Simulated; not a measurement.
# Mg2Ge (Fm-3m): pressure against volume, fitted and tested on a withheld row

The database entry behind the starting cell differs from later determinations by our own check (0.1 to 0.3 % short, probably kX units), so it need not match the best structure at ambient conditions.

System: Mg2Ge (Fm-3m), 2 Mg and 1 Ge in the cell. From the study “Phonons of Mg2Ge (Fm-3m) against volume”.

Method: DFT LDA, scalar-relativistic, plane waves, PAW; PAW set soft_1. Settings shared by all rows: cutoff 420 eV, Gaussian occupations, smearing width 0.01 eV. At volume ratio 0.9, 0.92 and 0.94 the gap on the mesh is under 0.05 eV, where mesh and smearing no longer suit, so these members are left out. The PAW files were made for PBE; the program adapts parts of them to the functional of the run, but their partial waves stay those of PBE, an approximation that was not tested in this session. Only the zone centre was solved, so an instability at another wavevector cannot show here.

Each row is one cell with its response, relaxed at fixed volume as far as symmetry leaves anything free; energies are extrapolated to zero smearing, and E0 is that at rest; members with a gap under 0.05 eV are left out; shape and atoms are relaxed in each cell where symmetry leaves them free; all runs use 12×12×12 k points and Gaussian smearing of 0.01 eV.

Results; the value marked ? is withheld:

| volume (Å³/atom) | pressure (GPa) |
| --- | --- |
| 19.876 | ? |
| 20.29 | 1.189 |
| 20.497 | 0.581 |
| 20.704 | 0.004 |
| 21.119 | -1.064 |
| 21.533 | -2.028 |
| 21.947 | -2.897 |

Q: What pressure should the row at volume = 19.876 Å³/atom hold? Fit a suitable law to the other rows.

**Law.** The bulk modulus is B = −dP/d ln V, and it changes with volume, so the pressure is fitted as a parabola in u = ln(V/20.704). In symbols, P = c0 + c1 u + c2 u², with pressure in GPa.

**Fit.** Least squares on 6 rows gives c0 = 0.0067022, c1 = -56.1995 and c2 = 110.083.

| volume (Å³/atom) | u | computed | fit | computed − fit |
| --- | --- | --- | --- | --- |
| 20.29 | -0.020199 | 1.189 | 1.1868 | 0.0022 |
| 20.497 | -0.010048 | 0.581 | 0.5825 | -0.0015 |
| 20.704 | 0 | 0.004 | 0.0067 | -0.0027 |
| 21.119 | 0.019846 | -1.064 | -1.0653 | 0.0013 |
| 21.533 | 0.03926 | -2.028 | -2.0300 | 0.0020 |
| 21.947 | 0.058304 | -2.897 | -2.8957 | -0.0013 |

At V = 20.704, where u = 0, the slope gives B = −dP/d ln V = 56.2 GPa. The fit crosses zero pressure at u = 1.2e-4, V = 20.71 Å³/atom.

**Prediction.** At volume = 19.876 Å³/atom, u = -0.040814, so the law predicts 2.4838 GPa. The computed value is 2.503 GPa, 0.0192 above the prediction (0.8 % of it). The row lies beyond the fitted rows, so this is an extrapolation. The miss is 10 times the rms residual of the fit, 0.0019.

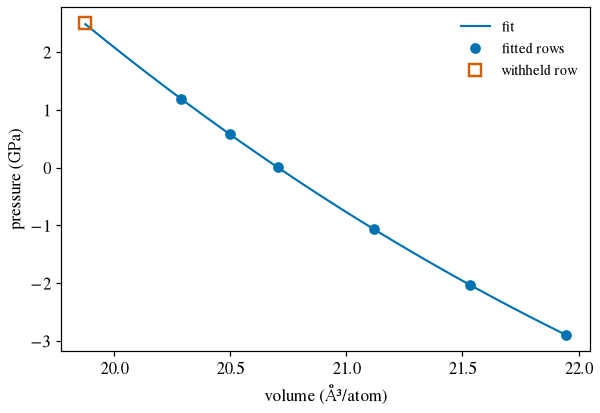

The rows, the fitted law and the withheld row.

Measured cost of this study's runs, whether or not they are used above (LDA, Mg2Ge, 3 atoms, cutoff 420 eV), all on 4 threads of AMD EPYC 7B13 (Zen 3), shared host:

| run | k-mesh | runs | wall time |
| --- | --- | --- | --- |
| cell relaxation | 10×10×10 | 1 | 3.3 s |
| cell relaxation | 12×12×12 | 1 | 3.3 s |
| DFPT phonons | 12×12×12 | 7 | 11 to 12 s each |
| SCF | 12×12×12 | 6 | 1.2 to 1.4 s each |

[Hosts, paths, dates, database ids (printed as entryN), source tags and the programs' standing remarks are cut or masked in the printed files.]
